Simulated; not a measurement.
# C₃H₄F₄O: a spread of methods and bases

Aim: run C₃H₄F₄O under a spread of inputs, and see what each costs and gives.

The runs use an electronic-structure code, Gaussian basis; the settings change from run to run.

### Step 1. The relaxed structure

The structure was relaxed beforehand with PBE0-D4 in a triple-zeta def2 set.

12 atoms, charge 0, spin multiplicity 1.

Atoms are counted from 1 here; the program's logs count them from 0.

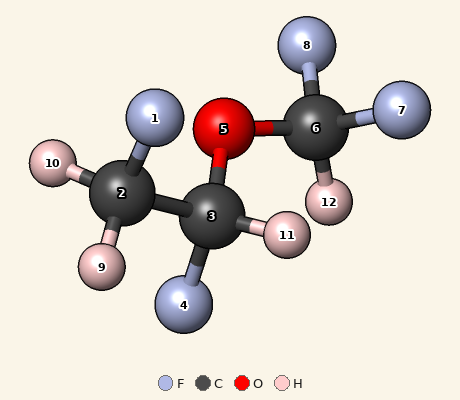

The structure; fluorine light blue, carbon dark grey, oxygen red, hydrogen pink; atoms are numbered from 1 in the order of the file.

As a file:

```xyz
12

F    -1.9493   -1.1417    0.8790
C    -0.6350   -1.1012    1.2663
C     0.0519    0.0594    0.5896
F     1.2910    0.2123    1.1713
O     0.2057   -0.2394   -0.7524
C     0.5604    0.8124   -1.5558
F    -0.4674    1.6823   -1.6709
F     0.8096    0.3044   -2.7606
H    -0.5837   -0.9642    2.3489
H    -0.1438   -2.0348    0.9802
H    -0.4978    0.9959    0.7294
H     1.4352    1.3593   -1.1909
```

### Step 2. CAM-B3LYP/6-31G*

Options: D3(BJ) with three-body dispersion, high accuracy, the search for lower states set to light.

The input, in.yaml:

```yaml
crystal:
  periodic: [false, false, false]
  atoms:
    - {symbol: F, position_ang: [-1.949308, -1.141727, 0.879040]}
    - {symbol: C, position_ang: [-0.634990, -1.101206, 1.266284]}
    - {symbol: C, position_ang: [0.051884, 0.059412, 0.589646]}
    - {symbol: F, position_ang: [1.290996, 0.212347, 1.171317]}
    - {symbol: O, position_ang: [0.205677, -0.239435, -0.752441]}
    - {symbol: C, position_ang: [0.560398, 0.812445, -1.555815]}
    - {symbol: F, position_ang: [-0.467412, 1.682272, -1.670941]}
    - {symbol: F, position_ang: [0.809610, 0.304446, -2.760612]}
    - {symbol: H, position_ang: [-0.583711, -0.964190, 2.348929]}
    - {symbol: H, position_ang: [-0.143814, -2.034839, 0.980219]}
    - {symbol: H, position_ang: [-0.497750, 0.995936, 0.729378]}
    - {symbol: H, position_ang: [1.435223, 1.359338, -1.190903]}
basis:
  gaussian: {orbitals: "6-31G*"}
hamiltonian: {xc: {name: CAM-B3LYP}, dispersion: d3bjatm}
accuracy: high
scf: {lower_state_search: light}
output: {forces: true}
```

On the command line:

```sh
$ dft run in.yaml --threads 4 --pin off --events-out ev --progress --plain --max-ram 11315MiB
```

The log of the run, cut to the lines that bear on the results:

```text
Functional definition: CAM-B3LYP
  name "CAM-B3LYP"
  cite "Yanai, Tew & Handy, Chem. Phys. Lett. 393, 51 (2004) doi:10.1016/j.cplett.2004.06.011"
  cite "Iikura, Tsuneda, Yanai & Hirao, J. Chem. Phys. 115, 3540 (2001) doi:10.1063/1.1383587"
  cite "Becke, Phys. Rev. A 38, 3098 (1988) doi:10.1103/PhysRevA.38.3098"
  cite "Lee, Yang & Parr, Phys. Rev. B 37, 785 (1988) doi:10.1103/PhysRevB.37.785"
  cite "Vosko, Wilk & Nusair, Can. J. Phys. 58, 1200 (1980) doi:10.1139/p80-159"
[...]
  # Exact exchange under (alpha + beta erf(omega r))/r, Becke's under what is left of 1/r.
[...]
2931 factors; integrals over basis functions are off by at most 6.0e-9 eV
478 factors; integrals over basis functions are off by at most 1.7e-9 eV
[...]
mean field -16085.22229899 eV, -591.1210165328 hartree, gradient 3.5e-8 eV, S^2 0.000000; 0 other end points of the search recorded, 0 dependent functions left out
[...]
reference -16085.22231433 eV, -591.1210170964 hartree; 33, 33 occupied and 95, 95 virtual orbitals, 2931 factors
Total energy: -16085.36992709 eV, -591.1264417653 hartree
Atom 0 at    -1.949308    -1.141727     0.879040 Å, force    -0.134626     0.034375    -0.101771 eV/Å
Atom 1 at    -0.634990    -1.101206     1.266284 Å, force     0.000376    -0.040457     0.066433 eV/Å
Atom 2 at     0.051884     0.059412     0.589646 Å, force    -0.056957     0.089957     0.097415 eV/Å
Atom 3 at     1.290996     0.212347     1.171317 Å, force     0.102979    -0.001799     0.033212 eV/Å
Atom 4 at     0.205677    -0.239435    -0.752441 Å, force    -0.072364    -0.120144    -0.057375 eV/Å
Atom 5 at     0.560398     0.812445    -1.555815 Å, force     0.123682     0.141592    -0.025825 eV/Å
Atom 6 at    -0.467412     1.682272    -1.670941 Å, force    -0.107615     0.060098     0.072731 eV/Å
Atom 7 at     0.809610     0.304446    -2.760612 Å, force     0.050757    -0.095288    -0.157560 eV/Å
Atom 8 at    -0.583711    -0.964190     2.348929 Å, force     0.059207    -0.003691     0.044648 eV/Å
Atom 9 at    -0.143814    -2.034839     0.980219 Å, force     0.073291     0.000005     0.016308 eV/Å
Atom 10 at    -0.497750     0.995936     0.729378 Å, force    -0.030759    -0.029238    -0.033139 eV/Å
Atom 11 at     1.435223     1.359338    -1.190903 Å, force    -0.007971    -0.035410     0.044922 eV/Å
Dipole moment:     0.210714     0.099021     0.366683 e Å
```

It took 9 s on 4 threads of Arm Neoverse V1, shared host; peak memory 0.72 GiB.

Largest force 0.191 eV/Å, dipole 2.09 D.

### Step 3. r2SCAN50/pcseg-2

Options: unrestricted orbitals, atoms shaken by 0.08 Å.

The input, in.yaml:

```yaml
crystal:
  periodic: [false, false, false]
  atoms:
    - {symbol: F, position_ang: [-1.887603, -1.102045, 0.842417]}
    - {symbol: C, position_ang: [-0.600076, -1.113045, 1.216643]}
    - {symbol: C, position_ang: [0.114415, 0.222639, 0.665013]}
    - {symbol: F, position_ang: [1.354181, 0.177516, 1.119162]}
    - {symbol: O, position_ang: [0.233137, -0.214579, -0.563715]}
    - {symbol: C, position_ang: [0.673639, 0.732687, -1.592782]}
    - {symbol: F, position_ang: [-0.524833, 1.800103, -1.536773]}
    - {symbol: F, position_ang: [0.800460, 0.346837, -2.864187]}
    - {symbol: H, position_ang: [-0.418906, -0.915849, 2.257517]}
    - {symbol: H, position_ang: [-0.152159, -1.960462, 1.070496]}
    - {symbol: H, position_ang: [-0.634640, 1.177925, 0.898493]}
    - {symbol: H, position_ang: [1.377287, 1.386944, -1.284489]}
basis:
  gaussian: {orbitals: pcseg-2}
magnetization: {spin_polarized: true, initial_magnetization: 0}
hamiltonian: {xc: {name: r2SCAN50}}
output: {forces: true}
```

Launched as before.

The log of the run, cut to the lines that bear on the results:

```text
Functional definition: r2SCAN50
  name "r2SCAN50"
  cite "Bursch, Neugebauer, Ehlert & Grimme, J. Chem. Phys. 156, 134105 (2022) doi:10.1063/5.0086040"
  cite "Furness, Kaplan, Ning, Perdew & Sun, J. Phys. Chem. Lett. 11, 8208 (2020) doi:10.1021/acs.jpclett.0c02405"
  cite "Furness, Kaplan, Ning, Perdew & Sun, J. Phys. Chem. Lett. 11, 9248 (2020) doi:10.1021/acs.jpclett.0c03077"
  parent r2scan
[...]
1576 factors; their error is unknown
[...]
mean field -16082.39654961 eV, -591.0171721584 hartree, gradient 8.5e-5 eV, S^2 0.000000; 0 other end points of the search recorded, 0 dependent functions left out
[...]
reference -16082.39655757 eV, -591.0171724509 hartree; 33, 33 occupied and 263, 263 virtual orbitals, 1576 factors
Total energy: -16082.39655757 eV, -591.0171724509 hartree
Atom 0 at    -1.887603    -1.102045     0.842417 Å, force     0.054136    -0.221959     0.234131 eV/Å
[...]
Atom 2 at     0.114415     0.222639     0.665013 Å, force    -3.610962    -2.516149     1.791740 eV/Å
Atom 3 at     1.354181     0.177516     1.119162 Å, force     1.020555     1.639439     1.897214 eV/Å
Atom 4 at     0.233137    -0.214579    -0.563715 Å, force     1.165554     2.083901    -8.894067 eV/Å
Atom 5 at     0.673639     0.732687    -1.592782 Å, force    -6.758347     0.404169     0.755265 eV/Å
Atom 6 at    -0.524833     1.800103    -1.536773 Å, force     3.055246    -2.960793    -0.700681 eV/Å
Atom 7 at     0.800460     0.346837    -2.864187 Å, force    -0.637597    -0.149841     3.423630 eV/Å
Atom 8 at    -0.418906    -0.915849     2.257517 Å, force    -1.150934    -0.315953     0.994010 eV/Å
Atom 9 at    -0.152159    -1.960462     1.070496 Å, force     2.611986    -4.470074    -2.069921 eV/Å
Atom 10 at    -0.634640     1.177925     0.898493 Å, force     2.918799    -2.345807    -0.809085 eV/Å
Atom 11 at     1.377287     1.386944    -1.284489 Å, force     2.713491     1.282227     0.716996 eV/Å
Dipole moment:     0.474403    -0.059091     0.321741 e Å
```

It took 20 s on 4 threads of Arm Neoverse V1, shared host; peak memory 1.2 GiB.

Largest force 9.209 eV/Å, dipole 2.77 D, ⟨S²⟩ 0.000.

### Step 4. wPBEh/STO-3G

Options: density fitting with def2-universal-jkfit, high accuracy.

The input, in.yaml:

```yaml
crystal:
  periodic: [false, false, false]
  atoms:
    - {symbol: F, position_ang: [-1.949308, -1.141727, 0.879040]}
    - {symbol: C, position_ang: [-0.634990, -1.101206, 1.266284]}
    - {symbol: C, position_ang: [0.051884, 0.059412, 0.589646]}
    - {symbol: F, position_ang: [1.290996, 0.212347, 1.171317]}
    - {symbol: O, position_ang: [0.205677, -0.239435, -0.752441]}
    - {symbol: C, position_ang: [0.560398, 0.812445, -1.555815]}
    - {symbol: F, position_ang: [-0.467412, 1.682272, -1.670941]}
    - {symbol: F, position_ang: [0.809610, 0.304446, -2.760612]}
    - {symbol: H, position_ang: [-0.583711, -0.964190, 2.348929]}
    - {symbol: H, position_ang: [-0.143814, -2.034839, 0.980219]}
    - {symbol: H, position_ang: [-0.497750, 0.995936, 0.729378]}
    - {symbol: H, position_ang: [1.435223, 1.359338, -1.190903]}
basis:
  gaussian: {orbitals: STO-3G, fitting: {mean_field: def2-universal-jkfit}}
hamiltonian: {xc: {name: wPBEh}}
accuracy: high
output: {forces: true}
```

Launched as before.

The log of the run, cut to the lines that bear on the results:

```text
Functional definition: wPBEh
  name "wPBEh"
  cite "Heyd, Scuseria & Ernzerhof, J. Chem. Phys. 118, 8207 (2003) doi:10.1063/1.1564060"
  cite "Krukau, Vydrov, Izmaylov & Scuseria, J. Chem. Phys. 125, 224106 (2006) doi:10.1063/1.2404663"
  cite "Heyd & Scuseria, J. Chem. Phys. 120, 7274 (2004) doi:10.1063/1.1668634"
  cite "Ernzerhof & Perdew, J. Chem. Phys. 109, 3313 (1998) doi:10.1063/1.476928"
  cite "Perdew, Burke & Ernzerhof, Phys. Rev. Lett. 77, 3865 (1996) doi:10.1103/PhysRevLett.77.3865"
  parent pbe
[...]
682 factors; integrals over basis functions are off by at most 5.8e-3 eV
682 factors; integrals over basis functions are off by at most 2.6e-10 eV
[...]
mean field -15852.22102019 eV, -582.5583774707 hartree, gradient 1.1e-8 eV, S^2 0.000000; 0 other end points of the search recorded, 0 dependent functions left out
[...]
Atom 2 at     0.051884     0.059412     0.589646 Å, force     1.240544     1.522689     1.157411 eV/Å
Atom 3 at     1.290996     0.212347     1.171317 Å, force     1.773172     0.390556     0.807670 eV/Å
Atom 4 at     0.205677    -0.239435    -0.752441 Å, force    -0.887823    -4.385960    -0.683268 eV/Å
Atom 5 at     0.560398     0.812445    -1.555815 Å, force     0.674514     2.013146     0.123929 eV/Å
Atom 6 at    -0.467412     1.682272    -1.670941 Å, force    -2.272684     2.070995    -0.122700 eV/Å
Atom 7 at     0.809610     0.304446    -2.760612 Å, force     0.838041    -1.539167    -3.153308 eV/Å
Atom 8 at    -0.583711    -0.964190     2.348929 Å, force     0.426769     0.025099     0.948065 eV/Å
Atom 9 at    -0.143814    -2.034839     0.980219 Å, force     0.715306    -0.670049    -0.025529 eV/Å
Atom 10 at    -0.497750     0.995936     0.729378 Å, force    -0.994277     0.967219     0.185893 eV/Å
Atom 11 at     1.435223     1.359338    -1.190903 Å, force     1.607336     0.854530     0.836534 eV/Å
Dipole moment:     0.122296     0.108735     0.233514 e Å
```

Wall time 2.1 s (4 threads of Arm Neoverse V1, shared host).

Largest force 4.527 eV/Å, dipole 1.37 D.

### Step 5. B97M-V/cc-pVDZ

Edit in.yaml of step 4 so:

```diff
@@ -16,5 +16,3 @@
 basis:
-  gaussian: {orbitals: STO-3G, fitting: {mean_field: def2-universal-jkfit}}
-hamiltonian: {xc: {name: wPBEh}}
-accuracy: high
-output: {forces: true}
+  gaussian: {orbitals: cc-pVDZ}
+hamiltonian: {xc: {name: B97M-V}}
```

Same command.

The log of the run, cut to the lines that bear on the results:

```text
Functional definition: B97M-V
  name "B97M-V"
  cite "Mardirossian & Head-Gordon, J. Chem. Phys. 142, 074111 (2015) doi:10.1063/1.4907719"
  cite "Becke, J. Chem. Phys. 107, 8554 (1997) doi:10.1063/1.475007"
  cite "Vydrov & Van Voorhis, J. Chem. Phys. 133, 244103 (2010) doi:10.1063/1.3521275"
  # Of w^i u^j: cxij and so on, Table III.
[...]
  gx(w, u) = cx00 + cx01*u + cx02*u^2 + (cx10 + cx11*u)*w
  gss(w, u) = css00 + css02*u^2 + css10*w + (css32*w^3 + css42*w^4)*u^2
  gos(w, u) = cos00 + cos01*u + cos03*u^3 + cos10*w + cos32*w^3*u^2
[...]
      + integral(e_c_pw_mod_opposite_spin*gos(b97_w_opposite, b97_u_opposite)) + vv10(b, c)
1451 factors; their error is unknown
[...]
mean field -16086.87432134 eV, -591.1817272341 hartree, gradient 2.5e-5 eV, S^2 0.000000; 0 other end points of the search recorded, 0 dependent functions left out
reference -16086.87436091 eV, -591.1817286885 hartree; 33, 33 occupied and 99, 99 virtual orbitals, 1451 factors
Total energy: -16086.87436091 eV, -591.1817286885 hartree
```

Wall time 7.5 s (4 threads of Arm Neoverse V1, shared host).

### Step 6. wB97X-V/6-31G*

Set apart from the defaults: charge +1, multiplicity 2.

Edit in.yaml of step 5 so:

```diff
@@ -16,3 +16,5 @@
 basis:
-  gaussian: {orbitals: cc-pVDZ}
-hamiltonian: {xc: {name: B97M-V}}
+  gaussian: {orbitals: "6-31G*"}
+total_charge: 1
+magnetization: {spin_polarized: true, initial_magnetization: 1}
+hamiltonian: {xc: {name: wB97X-V}}
```

The command is unchanged.

The log of the run, cut to the lines that bear on the results:

```text
Functional definition: wB97X-V
  name "wB97X-V"
  cite "Mardirossian & Head-Gordon, Phys. Chem. Chem. Phys. 16, 9904 (2014) doi:10.1039/C3CP54374A"
  cite "Becke, J. Chem. Phys. 107, 8554 (1997) doi:10.1063/1.475007"
  cite "Vydrov & Van Voorhis, J. Chem. Phys. 133, 244103 (2010) doi:10.1063/1.3521275"
[...]
      + integral(e_c_pw_opposite_spin*poly(b97_u_opposite, cos0, cos1)) + vv10(b, c)
1192 factors; integrals over basis functions are off by at most 1.3e-3 eV
260 factors; integrals over basis functions are off by at most 3.2e-6 eV
[...]
mean field -16072.82440529 eV, -590.6654023426 hartree, gradient 7.8e-6 eV, S^2 0.753515; 6 other end points of the search recorded, 0 dependent functions left out
reference -16072.82440436 eV, -590.6654023084 hartree; 33, 32 occupied and 95, 96 virtual orbitals, 1192 factors
Total energy: -16072.82440436 eV, -590.6654023084 hartree
```

Wall time 33 s (4 threads of Arm Neoverse V1, shared host).

⟨S²⟩ 0.754.

### Step 7. LC-wPBE/def2-SVPD

Edit in.yaml of step 6 so:

```diff
@@ -16,5 +16,4 @@
 basis:
-  gaussian: {orbitals: "6-31G*"}
-total_charge: 1
-magnetization: {spin_polarized: true, initial_magnetization: 1}
-hamiltonian: {xc: {name: wB97X-V}}
+  gaussian: {orbitals: def2-SVPD}
+hamiltonian: {xc: {name: LC-wPBE}}
+output: {forces: true}
```

The command is unchanged.

The log of the run, cut to the lines that bear on the results:

```text
Functional definition: LC-wPBE
  name "LC-wPBE"
  cite "Vydrov & Scuseria, J. Chem. Phys. 125, 234109 (2006) doi:10.1063/1.2409292"
  cite "Heyd & Scuseria, J. Chem. Phys. 120, 7274 (2004) doi:10.1063/1.1668634"
  cite "Ernzerhof & Perdew, J. Chem. Phys. 109, 3313 (1998) doi:10.1063/1.476928"
  cite "Perdew, Burke & Ernzerhof, Phys. Rev. Lett. 77, 3865 (1996) doi:10.1103/PhysRevLett.77.3865"
  parent pbe
[...]
1688 factors; their error is unknown
771 factors; integrals over basis functions are off by at most 3.8e-5 eV
[...]
mean field -16070.86332362 eV, -590.5933339206 hartree, gradient 4.2e-5 eV, S^2 0.000000; 0 other end points of the search recorded, 0 dependent functions left out
[...]
reference -16070.86332363 eV, -590.5933339210 hartree; 33, 33 occupied and 174, 174 virtual orbitals, 1688 factors
Total energy: -16070.86332363 eV, -590.5933339210 hartree
[...]
Atom 2 at     0.051884     0.059412     0.589646 Å, force     0.014972    -0.222958    -0.133698 eV/Å
Atom 3 at     1.290996     0.212347     1.171317 Å, force     0.068273     0.021130     0.010613 eV/Å
Atom 4 at     0.205677    -0.239435    -0.752441 Å, force     0.012628     0.198155     0.099528 eV/Å
Atom 5 at     0.560398     0.812445    -1.555815 Å, force    -0.106121    -0.265264    -0.017405 eV/Å
Atom 6 at    -0.467412     1.682272    -1.670941 Å, force    -0.093893     0.069769     0.020083 eV/Å
Atom 7 at     0.809610     0.304446    -2.760612 Å, force     0.049463    -0.021195    -0.158989 eV/Å
Atom 8 at    -0.583711    -0.964190     2.348929 Å, force    -0.000186     0.021418     0.184504 eV/Å
Atom 9 at    -0.143814    -2.034839     0.980219 Å, force     0.077417    -0.147654    -0.062199 eV/Å
Atom 10 at    -0.497750     0.995936     0.729378 Å, force    -0.088190     0.171823     0.014034 eV/Å
Atom 11 at     1.435223     1.359338    -1.190903 Å, force     0.171912     0.112671     0.086590 eV/Å
Dipole moment:     0.232550     0.094359     0.422698 e Å
```

Run time: 4.4 s. Hardware: 4 threads of Arm Neoverse V1, shared host.

Largest force 0.286 eV/Å, dipole 2.36 D.

### Step 8. rPW86-PBE/aug-cc-pVTZ

Options: charge +1, multiplicity 2, atoms shaken by 0.03 Å.

The input, in.yaml:

```yaml
crystal:
  periodic: [false, false, false]
  atoms:
    - {symbol: F, position_ang: [-1.990148, -1.165418, 0.879626]}
    - {symbol: C, position_ang: [-0.656613, -1.065925, 1.269459]}
    - {symbol: C, position_ang: [0.048969, 0.050474, 0.590085]}
    - {symbol: F, position_ang: [1.280891, 0.205583, 1.170502]}
    - {symbol: O, position_ang: [0.213678, -0.194137, -0.759633]}
    - {symbol: C, position_ang: [0.536472, 0.811907, -1.567540]}
    - {symbol: F, position_ang: [-0.458090, 1.621877, -1.677837]}
    - {symbol: F, position_ang: [0.773386, 0.248460, -2.747436]}
    - {symbol: H, position_ang: [-0.561916, -0.978438, 2.323525]}
    - {symbol: H, position_ang: [-0.180091, -2.061633, 1.041332]}
    - {symbol: H, position_ang: [-0.457494, 0.973985, 0.749799]}
    - {symbol: H, position_ang: [1.501253, 1.368759, -1.182637]}
basis:
  gaussian: {orbitals: aug-cc-pVTZ}
total_charge: 1
magnetization: {spin_polarized: true, initial_magnetization: 1}
hamiltonian: {xc: {name: rPW86-PBE}}
output: {forces: true}
```

Same command.

The log of the run, cut to the lines that bear on the results:

```text
Functional definition: rPW86-PBE
  name "rPW86-PBE"
  cite "Murray, Lee & Langreth, J. Chem. Theory Comput. 5, 2754 (2009) doi:10.1021/ct900365q"
  cite "Perdew, Burke & Ernzerhof, Phys. Rev. Lett. 77, 3865 (1996) doi:10.1103/PhysRevLett.77.3865"
  parent pbe
[...]
1890 factors; their error is unknown
[...]
mean field -16112.95369148 eV, -592.1401264095 hartree, gradient 4.0e-6 eV, S^2 0.750994; 8 other end points of the search recorded, 0 dependent functions left out
[...]
reference -16112.95383046 eV, -592.1401315172 hartree; 33, 32 occupied and 427, 428 virtual orbitals, 1890 factors
Total energy: -16112.95383046 eV, -592.1401315172 hartree
Atom 0 at    -1.990148    -1.165418     0.879626 Å, force     0.683527     0.254150     0.193401 eV/Å
Atom 1 at    -0.656613    -1.065925     1.269459 Å, force    -1.422125    -2.581687     0.385194 eV/Å
Atom 2 at     0.048969     0.050474     0.590085 Å, force     1.535555     0.295298    -1.404071 eV/Å
Atom 3 at     1.280891     0.205583     1.170502 Å, force     0.406329    -0.205212     0.390491 eV/Å
Atom 4 at     0.213678    -0.194137    -0.759633 Å, force    -0.143164    -2.569760     2.599239 eV/Å
Atom 5 at     0.536472     0.811907    -1.567540 Å, force     2.062613     0.417532    -1.658625 eV/Å
Atom 6 at    -0.458090     1.621877    -1.677837 Å, force    -1.878439     2.689051    -0.193640 eV/Å
Atom 7 at     0.773386     0.248460    -2.747436 Å, force     0.912238     0.062844    -1.004701 eV/Å
Atom 8 at    -0.561916    -0.978438     2.323525 Å, force    -0.306721     0.432499     1.215444 eV/Å
Atom 9 at    -0.180091    -2.061633     1.041332 Å, force     0.025178     0.594812    -0.476716 eV/Å
Atom 10 at    -0.457494     0.973985     0.749799 Å, force    -0.981628     1.106237     0.394164 eV/Å
Atom 11 at     1.501253     1.368759    -1.182637 Å, force    -0.893365    -0.495764    -0.440179 eV/Å
Dipole moment:     0.169117    -0.022645     0.672359 e Å
```

Run time: 2 min. Hardware: 4 threads of Arm Neoverse V1, shared host; peak memory 1.9 GiB.

Largest force 3.658 eV/Å, ⟨S²⟩ 0.751.

[end of part 1 of 2]
